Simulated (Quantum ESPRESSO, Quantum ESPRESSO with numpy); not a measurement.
# MgS: band edges, effective masses and transport, part 6 of 6

How do electrons and holes move in MgS? Find the band edges, their curvature and the transport coefficients against doping.

Quantum ESPRESSO 7.5; DFT LDA, scalar-relativistic, plane waves, GBRV ultrasoft pseudopotentials.

So far. Step 4 (Ground state): At this level the gap is 3.35 eV on the k-mesh of the self-consistent run, which can miss the band edges. Step 6 (Bands along a path): The path shows a direct gap of 3.35 eV (valence top at Γ, conduction bottom at Γ). The relaxed cell has a = 3.984, c = 6.356 Å (conventional setting).

### 9. Curvature at the band edges

The curvature is taken from levels at small steps around each extremum, in 13 directions and at two step lengths.

bands.in

```
 &control
  verbosity = 'high'
    calculation='bands',
    prefix='x',
    outdir='./tmp',
    pseudo_dir='./pseudo',
 /
 &system
  nbnd = 26
    ibrav=0,
    nat=4,
    ntyp=2,
    ecutwfc=45.0,
    ecutrho=270.0,
    occupations='fixed',
 /
 &electrons
  diago_full_acc = .true.
  diago_thr_init = 1.0d-9
    conv_thr=1.0d-12,
    mixing_beta=0.7,
    electron_maxstep=100,
 /
ATOMIC_SPECIES
 Mg     24.3050  Mg.upf
 S      32.0600  S.upf
CELL_PARAMETERS angstrom
     3.984064570    0.000000000    0.000000000
    -1.992032285    3.450301127    0.000000000
     0.000000000    0.000000000    6.356290860
ATOMIC_POSITIONS crystal
 Mg     0.666666667   0.333333333   0.496539184
 Mg     0.333333333   0.666666667   0.996539184
 S      0.333333333   0.666666667   0.378459815
 S      0.666666667   0.333333333   0.878459816
K_POINTS crystal
 159
   0.000000000  0.000000000  0.000000000 1
   0.005072669 -0.002536334  0.000000000 1
   0.000000000  0.004393060  0.000000000 1
   0.000000000  0.000000000  0.008093081 1
   0.003586918  0.001312903  0.000000000 1
   0.003586918 -0.004899822  0.000000000 1
   0.003586918 -0.001793459  0.005722672 1
   0.003586918 -0.001793459 -0.005722672 1
      [... 151 more points cut here ...]
```

Launch:

```sh
OMP_NUM_THREADS=1 mpirun -n 4 pw.x -nk 4 -in bands.in > bands.out
```

Log:

```text
[banner, memory and clock lines left out]
Program PWSCF v.7.5

     Atomic positions and unit cell read from directory:
     ./tmp/x.save/

     Message from routine setup:
     using ibrav=0 with symmetry is DISCOURAGED, use correct ibrav instead

     G-vector sticks info

     bravais-lattice index     =            0
     lattice parameter (alat)  =       7.5288  a.u.
     unit-cell volume          =     589.6356 (a.u.)^3
     number of atoms/cell      =            4
     number of atomic types    =            2
     number of electrons       =        32.00
     number of Kohn-Sham states=           26
     kinetic-energy cutoff     =      45.0000  Ry
     charge density cutoff     =     270.0000  Ry
     Exchange-correlation=  SLA  PZ   NOGX NOGC
                           (   1   1   0   0   0   0   0)

     celldm(1)=   7.528791  celldm(2)=   0.000000  celldm(3)=   0.000000
     celldm(4)=   0.000000  celldm(5)=   0.000000  celldm(6)=   0.000000

     crystal axes: (cart. coord. in units of alat)
               a(1) = (   1.000000   0.000000   0.000000 )
               a(2) = (  -0.500000   0.866025   0.000000 )
               a(3) = (   0.000000   0.000000   1.595429 )

     reciprocal axes: (cart. coord. in units 2 pi/alat)
               b(1) = (  1.000000  0.577350 -0.000000 )
               b(2) = (  0.000000  1.154701  0.000000 )
               b(3) = (  0.000000 -0.000000  0.626791 )

     PseudoPot. # 1 for Mg read from file:
     ./pseudo/Mg.upf
     Pseudo is Ultrasoft, Zval = 10.0
     Using radial grid of  821 points,  7 beta functions with:
                l(1) =   0
                l(2) =   0
                l(3) =   0
                l(4) =   1
                l(5) =   1
                l(6) =   2
                l(7) =   2
     Q(r) pseudized with  8 coefficients,  rinner =    1.200   1.200   1.200
                                                       1.200   1.200

     PseudoPot. # 2 for S  read from file:
     ./pseudo/S.upf
     Pseudo is Ultrasoft + core correction, Zval =  6.0
     Using radial grid of  907 points,  6 beta functions with:
                l(1) =   0
                l(2) =   0
                l(3) =   1
                l(4) =   1
                l(5) =   2
                l(6) =   2
     Q(r) pseudized with  8 coefficients,  rinner =    1.300   1.300   1.300
                                                       1.300   1.300

     atomic species   valence    mass     pseudopotential
     Mg               10.00    24.30500     Mg( 1.00)
     S                 6.00    32.06000     S ( 1.00)

     12 Sym. Ops. (no inversion) found ( 6 have fractional translation)

   Cartesian axes

     site n.     atom                  positions (alat units)
         1        Mg     tau(   1) = (   0.5000000   0.2886751   0.7921929  )
         2        Mg     tau(   2) = (  -0.0000000   0.5773503   1.5899072  )
         3        S      tau(   3) = (  -0.0000000   0.5773503   0.6038056  )
         4        S      tau(   4) = (   0.5000000   0.2886751   1.4015200  )

   Crystallographic axes

     site n.     atom                  positions (cryst. coord.)
         1        Mg     tau(   1) = (  0.6666667  0.3333333  0.4965392  )
         2        Mg     tau(   2) = (  0.3333333  0.6666667  0.9965392  )
         3        S      tau(   3) = (  0.3333333  0.6666667  0.3784598  )
         4        S      tau(   4) = (  0.6666667  0.3333333  0.8784598  )

     number of k points=   159
                       cart. coord. in units 2pi/alat
        k(    1) = (   0.0000000   0.0000000   0.0000000), wk =   0.0125786
        k(    2) = (   0.0050727   0.0000000   0.0000000), wk =   0.0125786
        k(    3) = (   0.0000000   0.0050727   0.0000000), wk =   0.0125786
        k(    4) = (   0.0000000   0.0000000   0.0050727), wk =   0.0125786
        k(    5) = (   0.0035869   0.0035869   0.0000000), wk =   0.0125786
        k(    6) = (   0.0035869  -0.0035869   0.0000000), wk =   0.0125786
        [...]

                       cryst. coord.
        k(    1) = (   0.0000000   0.0000000   0.0000000), wk =   0.0125786
        k(    2) = (   0.0050727  -0.0025363   0.0000000), wk =   0.0125786
        k(    3) = (   0.0000000   0.0043931   0.0000000), wk =   0.0125786
        k(    4) = (   0.0000000   0.0000000   0.0080931), wk =   0.0125786
        k(    5) = (   0.0035869   0.0013129   0.0000000), wk =   0.0125786
        k(    6) = (   0.0035869  -0.0048998   0.0000000), wk =   0.0125786
        [...]

     Dense  grid:    44151 G-vectors     FFT dimensions: (  40,  40,  64)

     Smooth grid:    24045 G-vectors     FFT dimensions: (  36,  36,  54)

     Dynamical RAM for                 wfc:       1.19 MB

     Dynamical RAM for     wfc (w. buffer):       1.19 MB

     Dynamical RAM for           str. fact:       1.35 MB

     Dynamical RAM for           local pot:       0.00 MB

     Dynamical RAM for          nlocal pot:       3.39 MB

     Dynamical RAM for                qrad:       3.52 MB

     Dynamical RAM for          rho,v,vnew:       4.36 MB

     Dynamical RAM for           G-vectors:       2.71 MB

     Dynamical RAM for          h,s,v(r/c):       0.12 MB

     Dynamical RAM for          <psi|beta>:       0.03 MB

     Dynamical RAM for                 psi:       2.39 MB

     Dynamical RAM for                hpsi:       2.39 MB

     Dynamical RAM for                spsi:       2.39 MB

     Dynamical RAM for      wfcinit/wfcrot:       2.40 MB

     Dynamical RAM for           addusdens:      35.37 MB

     The potential is recalculated from file :
     ./tmp/x.save/charge-density

     Starting wfcs are   18 randomized atomic wfcs +    8 random wfcs

     Band Structure Calculation
     Davidson diagonalization with overlap

     Computing kpt #:     1  of    40 on this pool

     Computing kpt #:     2  of    40 on this pool

     Computing kpt #:     3  of    40 on this pool

     Computing kpt #:     4  of    40 on this pool

     Computing kpt #:     5  of    40 on this pool

     Computing kpt #:     6  of    40 on this pool

     Computing kpt #:     7  of    40 on this pool

     Computing kpt #:     8  of    40 on this pool

     Computing kpt #:     9  of    40 on this pool

     Computing kpt #:    10  of    40 on this pool

     Computing kpt #:    11  of    40 on this pool

     Computing kpt #:    12  of    40 on this pool

     Computing kpt #:    13  of    40 on this pool

     Computing kpt #:    14  of    40 on this pool

     Computing kpt #:    15  of    40 on this pool

     Computing kpt #:    16  of    40 on this pool

[...]
Computing kpt #:    33  of    40 on this pool

     Computing kpt #:    34  of    40 on this pool

     Computing kpt #:    35  of    40 on this pool

     Computing kpt #:    36  of    40 on this pool

     Computing kpt #:    37  of    40 on this pool

     Computing kpt #:    38  of    40 on this pool

     Computing kpt #:    39  of    40 on this pool

     Computing kpt #:    40  of    40 on this pool

     ethr =  1.00E-09,  avg # of iterations = 44.5

     End of band structure calculation

          k = 0.0000 0.0000 0.0000 (  2941 PWs)   bands (ev):

   -69.8542 -69.8540 -37.2977 -37.2942 -37.2929 -37.2929 -37.2922 -37.2922
    -8.2787  -7.4652  -0.1944   2.6467   2.6467   3.0877   3.0877   3.2325
     6.5810   7.7964  10.5917  10.5917  11.3455  11.6515  11.6515  12.3298
    12.4076  12.4076

          k = 0.0051 0.0000 0.0000 (  2953 PWs)   bands (ev):

   -69.8542 -69.8540 -37.2977 -37.2942 -37.2929 -37.2929 -37.2922 -37.2922
    -8.2786  -7.4651  -0.1942   2.6459   2.6465   3.0869   3.0877   3.2324
     6.5820   7.7972  10.5909  10.5922  11.3459  11.6506  11.6520  12.3290
    12.4060  12.4069

          k = 0.0000 0.0051 0.0000 (  2949 PWs)   bands (ev):

   -69.8542 -69.8540 -37.2977 -37.2942 -37.2929 -37.2929 -37.2922 -37.2922
    -8.2786  -7.4651  -0.1942   2.6459   2.6465   3.0869   3.0877   3.2324
     6.5820   7.7972  10.5909  10.5922  11.3459  11.6506  11.6520  12.3290
    12.4060  12.4069

          k = 0.0000 0.0000 0.0051 (  2953 PWs)   bands (ev):

   -69.8542 -69.8540 -37.2977 -37.2942 -37.2929 -37.2929 -37.2922 -37.2922
    -8.2785  -7.4653  -0.1940   2.6467   2.6467   3.0876   3.0876   3.2315
     6.5820   7.7966  10.5916  10.5916  11.3449  11.6509  11.6509  12.3290
    12.4083  12.4083

     [... levels at further points cut ...]
          k = 0.0110-0.0110-0.0110 (  2953 PWs)   bands (ev):

   -69.8542 -69.8540 -37.2977 -37.2942 -37.2929 -37.2929 -37.2922 -37.2922
    -8.2771  -7.4654  -0.1909   2.6403   2.6452   3.0794   3.0870   3.2272
     6.5947   7.8048  10.5832  10.5955  11.3470  11.6410  11.6533  12.3181
    12.3974  12.4053

     XML data file, pseudopotentials, collected wavefunctions
```

It took 55 s on 4 MPI ranks of Arm Neoverse V1, shared host; peak memory 0.09 GiB; 3.6 min of CPU time.

This step gave:

- gap: 3.349 eV
- least direct gap at the extrema: 3.349 eV

Principal masses from central differences at 0.008 and 0.03 1/Å; none where several bands meet, where no mass tensor could be fitted or where the gap at the point is too small for a parabola; 0.04 and 0.08 1/Å away from Γ, extrapolated to zero step, since the plane-wave count jumps with k. Band extrema:

```tsv
band	point	k1	k2	k3	valleys in the zone	degeneracy	E - E_VBM (eV)	direct gap there (eV)	m1 (m_e)	m2 (m_e)	m3 (m_e)	DOS mass of one valley (m_e)	conductivity mass (m_e)	non-parabolicity (1/eV)
conduction	Γ	0	0	0	1	1	3.349	3.349	0.244	0.253	0.253	0.25	0.25	-
conduction	(0,-0.5,0.34)	0	0.5	0.3412	6	1	4.222	4.905	0.353	0.39	0.971	0.511	0.467	-
valence	Γ	0	0	0	1	1	0	3.349	0.24	3.46	3.46	1.42	0.632	-
```

Cartesian directions of the cell. Directional masses, by row:

```tsv
band	point	branch from the edge	offset from the edge (eV)	m along 100 (m_e)	m along 010 (m_e)	m along 001 (m_e)	m along 110 (m_e)	m along 101 (m_e)	m along 011 (m_e)	m along 111 (m_e)
conduction	Γ	1	0	0.253	0.253	0.244	0.253	0.248	0.248	0.25
conduction	(0,-0.5,0.34)	1	0	0.39	0.971	0.353	0.556	0.371	0.518	0.467
valence	Γ	1	0	3.26	3.26	0.239	3.26	0.446	0.446	0.647
```

The refined gap is 3.349 eV, within a few meV of the value on the ground-state mesh.

### 10. Boltzmann transport at constant relaxation time

The bands are interpolated by star functions and summed on a fine mesh. With rigid bands and one relaxation time τ, the Seebeck coefficient is free of τ and the conductivities scale with it.

This step: DFT LDA, scalar-relativistic, plane waves, GBRV ultrasoft pseudopotentials (Quantum ESPRESSO with numpy post-processing).

Numbers from this step:

| Quantity | Value |
| --- | --- |
| hole density-of-states mass at 300 K | 1.61 m_e, all valleys |
| electron density-of-states mass at 300 K | 0.255 m_e, all valleys; rough where light |
| gap used | 3.349 eV |

Rigid bands, constant relaxation time; rows that the mesh does not resolve are left out; y agrees with x. Transport, by row, the first 40 of 47 rows:

```tsv
T (K)	doping (cm^-3, + holes)	mu - E_VBM (eV)	S x (uV/K)	S z (uV/K)	sigma/tau x (1/(Ω m s))	sigma/tau z (1/(Ω m s))	kappa_e/tau x (W/(m K s))	kappa_e/tau z (W/(m K s))	S² sigma/tau x (W/(m K² s))	S² sigma/tau z (W/(m K² s))	R_H, B along z (cm³/C)	Lorenz number (1e-8 V²/K²)	conductivity mass (m_e)	minority/majority carriers	mean S with tau ~ 1/DOS (uV/K)
300	-1.00e21	4.275	-27.8	-39.6	5.80e19	6.97e19	4.46e14	5.25e14	4.47e10	1.09e11	-0.00613	2.54	0.455	7.90e-74	30.1
300	-3.00e20	3.891	-19.1	-18.9	2.37e19	2.40e19	1.71e14	1.74e14	8.62e9	8.59e9	-0.0208	2.41	0.356	7.30e-67	-5.3
300	-1.00e20	3.631	-37.7	-37.3	9.24e18	9.38e18	6.57e13	6.68e13	1.31e10	1.31e10	-0.0624	2.37	0.303	5.10e-62	-20.5
300	-3.00e19	3.478	-77.4	-77	3.02e18	3.12e18	2.02e13	2.07e13	1.81e10	1.85e10	-0.208	2.22	0.277	6.30e-59	-47.4
300	-1.00e19	3.404	-139.3	-138.8	1.04e18	1.08e18	6.42e12	6.63e12	2.02e10	2.08e10	-0.626	2.05	0.267	3.30e-57	-102.3
300	-3.00e18	3.355	-227.6	-226.9	3.18e17	3.30e17	1.83e12	1.90e12	1.65e10	1.70e10	-2.08	1.92	0.262	7.50e-56	-184
300	-1.00e18	3.321	-317.5	-316.6	1.06e17	1.11e17	5.98e11	6.21e11	1.07e10	1.11e10	-6.25	1.87	0.261	8.30e-55	-270.7
300	-1.00e17	3.259	-513.6	-512.7	1.07e16	1.11e16	5.93e10	6.15e10	2.82e9	2.92e9	-62.5	1.85	0.26	9.10e-53	-465.5
300	1.00e17	0.1612	786.6	727.1	9.62e14	6.01e15	6.88e9	2.80e10	5.95e8	3.18e9	59.6	1.76	1.07	9.20e-53	679.4
300	1.00e18	0.1016	588.3	528.9	9.63e15	6.00e16	6.89e10	2.80e11	3.33e9	1.68e10	5.96	1.76	1.07	9.20e-55	481.2
300	3.00e18	0.0729	494	434.7	2.89e16	1.79e17	2.07e11	8.39e11	7.05e9	3.38e10	1.99	1.76	1.07	1.00e-55	387
300	1.00e19	0.0407	391.4	332.6	9.66e16	5.87e17	6.97e11	2.79e12	1.48e10	6.49e10	0.596	1.79	1.08	8.70e-57	285
300	3.00e19	0.0094	300	242.3	2.92e17	1.68e18	2.14e12	8.29e12	2.62e10	9.89e10	0.2	1.85	1.12	8.70e-58	194.9
300	1.00e20	-0.0311	208.3	152.7	9.84e17	4.93e18	7.62e12	2.67e13	4.27e10	1.15e11	0.0624	2.03	1.22	5.40e-59	105.1
300	3.00e20	-0.0818	148	90.7	3.00e18	1.14e19	2.49e13	7.24e13	6.56e10	9.40e10	0.0261	2.34	1.46	2.50e-60	39.2
300	1.00e21	-0.1573	110.9	60.9	1.05e19	2.36e19	7.93e13	1.76e14	1.29e11	8.74e10	0.0126	2.51	1.9	4.10e-62	1.5
600	-1.00e21	4.254	-51.8	-64.6	5.77e19	6.81e19	9.76e14	1.09e15	1.55e11	2.84e11	-0.00615	2.76	0.461	3.80e-37	48.8
600	-3.00e20	3.885	-38.6	-39	2.34e19	2.37e19	3.35e14	3.43e14	3.49e10	3.61e10	-0.0209	2.39	0.36	1.60e-33	-11.5
600	-1.00e20	3.623	-73.4	-72.8	9.09e18	9.23e18	1.21e14	1.24e14	4.90e10	4.89e10	-0.0626	2.23	0.308	7.60e-31	-41.4
600	-3.00e19	3.461	-138.6	-137.6	2.94e18	3.02e18	3.59e13	3.67e13	5.65e10	5.71e10	-0.209	2.03	0.285	5.80e-29	-96.5
600	-1.00e19	3.37	-217.9	-217	1.01e18	1.04e18	1.16e13	1.19e13	4.78e10	4.88e10	-0.626	1.92	0.277	1.00e-27	-170.6
600	-3.00e18	3.295	-315.6	-314.6	3.05e17	3.15e17	3.42e12	3.51e12	3.04e10	3.12e10	-2.09	1.86	0.274	1.40e-26	-265.8
600	-1.00e18	3.234	-408.4	-407.4	1.02e17	1.05e17	1.13e12	1.16e12	1.70e10	1.75e10	-6.26	1.85	0.273	1.40e-25	-357.8
600	-1.00e17	3.114	-606	-605	1.02e16	1.06e16	1.13e11	1.16e11	3.75e9	3.86e9	-62.6	1.84	0.273	1.40e-23	-555
600	1.00e17	0.3936	937.7	851.3	1.02e15	3.50e15	1.69e10	4.15e10	8.99e8	2.54e9	92.5	2.26	1.52	1.40e-23	781.6
600	1.00e18	0.2745	739.4	653	1.02e16	3.50e16	1.69e11	4.15e11	5.59e9	1.49e10	9.25	2.27	1.52	1.40e-25	583.2
600	3.00e18	0.2176	644.9	558.5	3.07e16	1.05e17	5.08e11	1.24e12	1.28e10	3.27e10	3.09	2.27	1.53	1.60e-26	488.7
600	1.00e19	0.1549	541.7	455.5	1.02e17	3.47e17	1.69e12	4.14e12	3.00e10	7.20e10	0.928	2.27	1.53	1.40e-27	385.5
600	3.00e19	0.0968	448.5	363	3.08e17	1.02e18	5.07e12	1.23e13	6.18e10	1.35e11	0.312	2.29	1.55	1.50e-28	292.4
600	1.00e20	0.0303	349.8	266.4	1.03e18	3.22e18	1.68e13	4.04e13	1.26e11	2.29e11	0.096	2.33	1.6	1.30e-29	193.7
600	3.00e20	-0.0371	267.4	189.9	3.12e18	8.48e18	4.94e13	1.15e14	2.23e11	3.06e11	0.034	2.42	1.72	1.10e-30	112.7
600	1.00e21	-0.1266	190	132.9	1.06e19	2.14e19	1.55e14	3.27e14	3.84e11	3.78e11	0.0112	2.48	1.98	6.10e-32	51.7
900	-3.00e20	3.872	-61.3	-64	2.30e19	2.34e19	5.12e14	5.45e14	8.63e10	9.58e10	-0.021	2.52	0.366	3.50e-22	-17.1
900	-1.00e20	3.607	-105.8	-105.6	8.86e18	9.01e18	1.70e14	1.76e14	9.93e10	1.00e11	-0.0628	2.15	0.316	3.20e-20	-62.8
900	-3.00e19	3.43	-183.7	-182.7	2.84e18	2.91e18	5.00e13	5.14e13	9.59e10	9.71e10	-0.209	1.96	0.295	1.00e-18	-134.6
900	-1.00e19	3.317	-269.2	-268.2	9.69e17	9.94e17	1.64e13	1.68e13	7.02e10	7.15e10	-0.628	1.88	0.288	1.30e-17	-217.1
900	-3.00e18	3.214	-369.5	-368.4	2.93e17	3.01e17	4.88e12	5.00e12	4.00e10	4.08e10	-2.09	1.85	0.286	1.70e-16	-316.1
900	-1.00e18	3.126	-463.1	-462.1	9.79e16	1.01e17	1.62e12	1.66e12	2.10e10	2.15e10	-6.28	1.84	0.285	1.60e-15	-409.3
900	-1.00e17	2.946	-661.1	-660	9.80e15	1.01e16	1.62e11	1.66e11	4.28e9	4.39e9	-62.8	1.84	0.285	1.60e-13	-607.1
900	1.00e17	0.6612	1023	951.2	1.05e15	2.45e15	2.32e10	5.38e10	1.10e9	2.22e9	96.5	2.44	1.85	1.60e-13	857.6
```

Mean of the diagonal. The Seebeck coefficient by p-type doping:

```tsv
p-type doping (cm^-3)	300 K (μV/K)	600 K (μV/K)	900 K (μV/K)
1.0e17	767	909	999
1.0e18	568	711	801
3.0e18	474	616	706
1.0e19	372	513	603
3.0e19	281	420	509
1.0e20	190	322	408
3.0e20	129	242	319
1.0e21	94.2	171	233
```

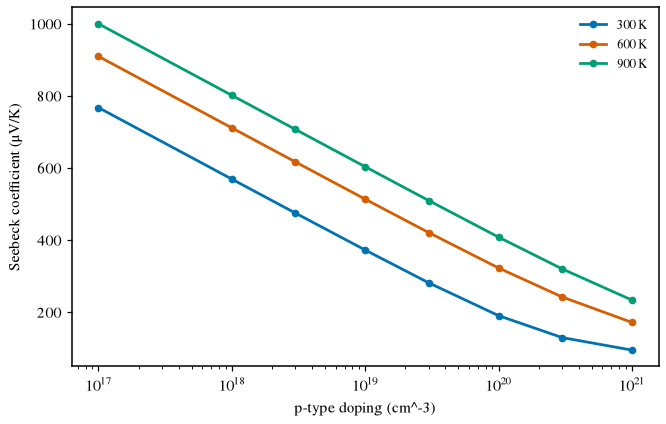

Seebeck coefficient against p-type doping.

The density of states has structure finer than the step of the table below, so its rows give means over 0.5 eV, whole bins alone (the curve runs from -1.5 to 4.82 eV). Peaks (eV: height): -0.58: 8.38.

The density of states by energy, zero at the valence-band maximum; means over each step:

```tsv
energy (eV)	density of states (states/eV/cell)
-1.0	5.07
-0.5	5.66
0.0	0.505
0.5	0
1.0	0
1.5	0
2.0	0
2.5	0
3.0	0
3.5	0.0309
4.0	0.120
4.5	1.31
```

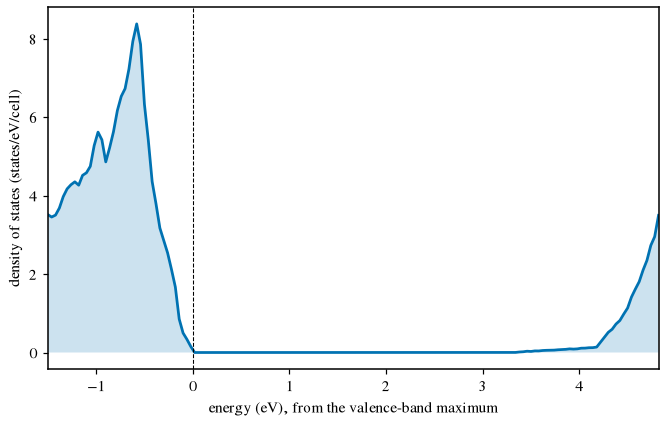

Density of states against energy.

Settings: bands on 18×18×10 points, 1432 star functions (5 a point), sums on 108×108×60; no shift of the gap.

The thermal density-of-states mass of electrons, 0.26 mₑ, agrees with 0.25 mₑ from the curvature and the valley count.

### 11. Results

```json
{
  "gap": "3.349 eV, direct",
  "valence-band maximum": "Γ",
  "conduction-band minimum": "Γ",
  "electron masses (mₑ)": "0.244, 0.253, 0.253",
  "hole masses (mₑ)": "0.24, 3.46, 3.46",
  "Seebeck coefficient at 300 K, n-type 1e19 cm⁻³ (x, y, z)": "-139, -139, -139 µV/K",
  "Seebeck coefficient at 300 K, p-type 1e19 cm⁻³ (x, y, z)": "391, 391, 333 µV/K"
}
```

MgS has a direct gap of 3.35 eV at this level, from Γ to Γ, with conductivity masses of 0.25 mₑ (from the curvature) for electrons and 0.63 mₑ for holes. The conduction valley is nearly isotropic. At 1e20 cm⁻³ and 300 K the power factor over τ is larger for holes, by a factor of 5.1; equal relaxation times are assumed, which favours heavy bands. Between 1e17 and 1e18 cm⁻³ the Seebeck coefficient of holes falls by 198 µV/K, the (k/e) ln 10 = 198 µV/K a decade of a non-degenerate gas. Semilocal functionals usually give gaps that are too small, and light masses that are too light along with them.

[Launcher and loader lines and one remark on files are left out of these logs.]

[Logs are printed without paths, hosts, clocks, repeated set-up lines and the standing remarks that a program may print on its own settings, such as how far it seeks lower states.]

[Hosts, paths, dates, database ids (printed as entryN), source tags and the programs' standing remarks are cut or masked in the printed files.]
